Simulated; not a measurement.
# NaF: why a crystal expands when it is heated

Villiaumite (NaF), cubic, space group Fm3̄m (No. 225). Phonons at six volumes (PBEsol) give the vibrational free energy that is added to the static energy. Triangles mark the minima; the curves are shifted so that they don't overlap.

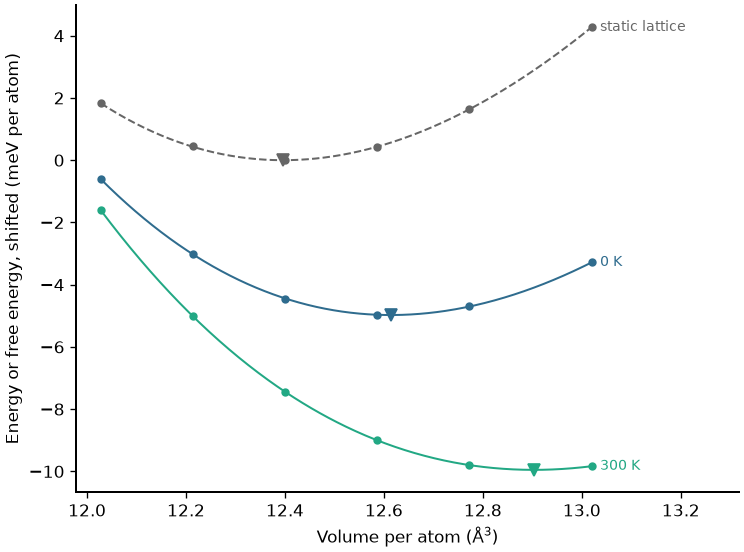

Zero-point vibrations alone move the best volume from 12.40 to 12.61 Å³ per atom, by 1.76 %. At 300 K the minimum lies at 12.90 Å³, 2.3 % above that at 0 K. Where phonons soften on expansion, a larger volume gains entropy, and with temperature that outweighs the elastic cost.

Values given without a source come from calculations.

Run time: 32 s on 4 threads of Arm Neoverse V2, shared host (DFPT phonons, PBEsol, NaF, 2 atoms, k-mesh 8×8×8, cutoff 420 eV, q-mesh 4×4×4).
